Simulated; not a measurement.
# CsGeCl3 (R3m): a many-body input that goes wrong, and its mend

What is wrong with this input for CsGeCl3 (R3m)?

Method: G0W0 on PBE, plane waves, PAW.

### Step 1. Starting point

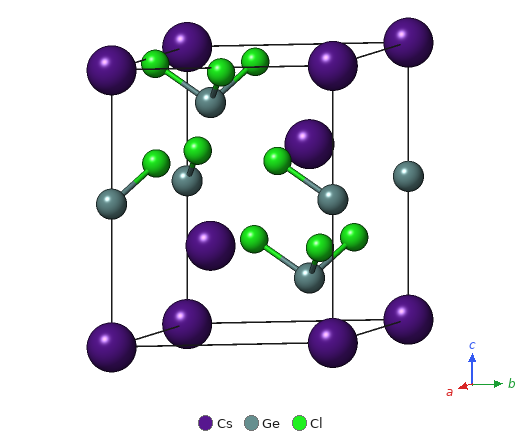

Start, viewed slightly off an axis; caesium purple, germanium teal, chlorine green. This picture shows the conventional cell, with its axes. Bonds to atoms that aren't drawn are left out. Some periodic images of atoms are drawn too.

The cell and positions are those that the Materials Project relaxed with its own functionals (PBE, PBE+U or r2SCAN), kept fixed. Spin-orbit coupling is left out unless a step names it. The default PAW set here is soft_2. Its files were made with PBE.

### Step 2. First try

input.yaml reads:

```yaml
crystal:
  lattice:
    - [3.8468163907, 2.2209604787, 3.1783005336]
    - [-3.8468163907, 2.2209604787, 3.1783005336]
    - [0.0, -4.4419209574, 3.1783005336]
  atoms:
    - { symbol: Cs, position: [0.99840335, 0.99840335, 0.99840335] }
    - { symbol: Ge, position: [0.51553315, 0.51553315, 0.51553315] }
    - { symbol: Cl, position: [0.49671267, 0.49671267, 0.94863817] }
    - { symbol: Cl, position: [0.49671267, 0.94863817, 0.49671267] }
    - { symbol: Cl, position: [0.94863817, 0.49671267, 0.49671267] }
kpoints:
  mp_grid: { grid: [2, 2, 2] }
hamiltonian:
  xc: pbe
scf:
  occupations: { method: fixed }
gw:
  n_empty_bands: 171
  ecut_chi: 60
  qp_bands: [v2, c2]
  qp_kpoints: band_edges
  screening: { model: contour_deformation }
magnetization:
  spin_polarized: true
```

Command:

```bash
$ dft run input.yaml --threads 3 --pin off --max-ram 64512MiB --backend cuda --events-out ev --progress --plain --runs-dir out --devices 1 --max-vram 24GiB  # rebuilt from the run's record
```

Numbers of over 12 decimals in the logs are rounded to 6 here.

The log of the run:

```text
Error: gw: with magnetization.spin_polarized: true — the χ₀/Σ pipeline is wired for the unpolarised channel only — the per-channel sum is not implemented; use an unpolarised deck
```

The job ended after 0.03 s (3 threads of AMD EPYC 7R13 (Zen 3), shared host; peak memory 0.07 GiB).

Q: What is the fault?

The program refused the input before any cycle.

The program's message: “Error: gw: with magnetization.spin_polarized: true — the χ₀/Σ pipeline is wired for the unpolarised channel only — the per-channel sum is not implemented; use an unpolarised deck”

The fault: spin polarisation. The physics allows it, but this program's G0W0 serves unpolarised insulators alone.

### Step 3. A better input

G0W0 replaces the xc potential by the self-energy, built once from these orbitals. Only a window of levels is corrected, while the sums run over the empty bands that the input names.

input.yaml, as its differences from that of step 2:

```diff
@@ -12,3 +12,3 @@
 kpoints:
-  mp_grid: { grid: [2, 2, 2] }
+  mp_grid: { grid: [4, 4, 4] }
 hamiltonian:
@@ -18,4 +18,4 @@
 gw:
-  n_empty_bands: 171
-  ecut_chi: 60
+  n_empty_bands: 342
+  ecut_chi: 95.0
   qp_bands: [v2, c2]
@@ -23,3 +23 @@
   screening: { model: contour_deformation }
-magnetization:
-  spin_polarized: true
```

The log of the run:

```text
GPUs: using 1 of 1 available (devices: 1).
[...]
device memory: the entry about to start is reckoned to put 1.1 GiB on a device that reports 66.0 GiB free (of which the cap on the GPU budget leaves the run 24.0 GiB)
GPU FFT provider: cuFFT
GPU libraries: cuBLAS 13.8.2, cuFFT 12.4.0, cuSOLVER 12.3.4
Crystal: 5 atoms, lattice volume = 162.925 Å³
Basis set: ecut = 420 eV, 3179 PW (Γ)
Bands: 27, of which v1, the nominal top of the filled ones, is band 22 counted from 1 (21 counted from 0)
Symmetry: 6 space group operations
[...]
k-points: 13 of 64 (time reversal used)
[...]
GPU buffer pool allocated for 64000 grid points (all kernels)
GPU transforms: local potential and band sums: pruned to the plane-wave sphere, on 40×40×40
[...]
SCF iter   1: F=—  HF=-13211.044367 eV  |F-HF|=—  |Δ(HF+E_count)|=         —  Δρ=8.82e-4  dr2=1.61e-3  ethr=1.77e-3  ⟨swp⟩=5.3  Hψ=1422  notcnv=0  defer=34
[...]
0    21      1.2266   -20.8286     3.1404   -16.5183  0.7460     0.0191     0.0567  root
     0    22      1.4335   -20.1553     2.8624   -16.2180  0.7428     0.3246     0.3586  root
     0    23      7.3752    -4.1007    -3.3485    -7.8690  0.8315     7.7978     7.7950  root
     0    24      8.1260    -3.6941    -3.2911    -7.5459  0.8323     8.6918     8.6867  root
     6    21      1.5104   -21.0242     3.1740   -16.6714  0.7469     0.2946     0.3316  root
     6    22      3.0438   -18.8305     1.4523   -16.6140  0.7659     2.2688     2.2796  root
     6    23      6.2732    -8.4932    -3.5093   -12.7337  0.7892     7.0142     7.0044  root
     6    24      6.3520    -8.3873    -3.5278   -12.6165  0.7851     7.0625     7.0533  root
[...]
12    21      1.5475   -21.0914     3.1755   -16.7392  0.7471     0.3341     0.3708  root
    12    22      3.7940   -18.3348     1.0453   -16.5928  0.7723     3.0899     3.0973  root
    12    23      5.8986    -7.8371    -3.4011   -11.8750  0.7925     6.5422     6.5354  root
    12    24      5.8986    -7.8371    -3.4011   -11.8750  0.7925     6.5422     6.5354  root
[key lines of the parts left out:]
SCF converged after 6 iterations
Free energy (F): -13211.044462 eV
Fermi energy:    3.794029 eV
```

The job ended after 12 s (1 × NVIDIA H100 80GB HBM3 (shared by 3 runs) with 3 threads; peak memory 1.7 GiB).

This step gave:

```
bands summed                                 : 364
RPA ε∞ on this mesh (eigenvalues)            : 3.701, 3.823, 3.823
plane waves in the screening matrix          : 347
q-points in the mesh                         : 64
G0W0 gap on the mesh                         : 3.438 eV
k of the valence top                         : -0.5, -0.5, -0.5
k of the conduction bottom                   : -0.5, -0.5, -0.5
starting gap on the mesh                     : 2.105 eV
Z at the valence top                         : 0.7723
Z at the conduction bottom                   : 0.7925
least direct G0W0 gap on the computed points : 3.438 eV
```

The gap on the mesh goes from 2.10 eV to 3.44 eV, a correction of +1.33 eV. Between the two edge states, bare exchange in place of the xc potential would open the gap by 5.78 eV, and correlation takes back 4.45 eV.

### Step 4. Results

```
first try  : refused after 0.03 s
better run : G0W0 gap on the mesh 3.44 eV (4×4×4 mesh, 342 empty bands, screening to 95 eV)
```

In words: The second run differs in: mesh, empty bands, screening cutoff (eV) and spin polarised. Bands and cutoff are finite, so the gap is not at the basis limit. The miss can reach some tenths of an eV and take either sign; the mesh is an error of its own. The many-body steps are scalar-relativistic: spin-orbit coupling is not in them.

[Paths, hosts, dates, memory and timing lines, banners, echoed tables and standing remarks are left out of the program output.]

[Logs are printed without paths, hosts, clocks, repeated set-up lines and the standing remarks that a program may print on its own settings, such as how far it seeks lower states.]

[Runs of the session that timed out or met a known fault of the program may be left out.]

[Cells called generated may have been cut or substituted from an entry of the Crystallography Open Database or the Materials Project.]

[Hosts, paths, dates, database ids (printed as entryN), source tags and the programs' standing remarks are cut or masked in the printed files.]
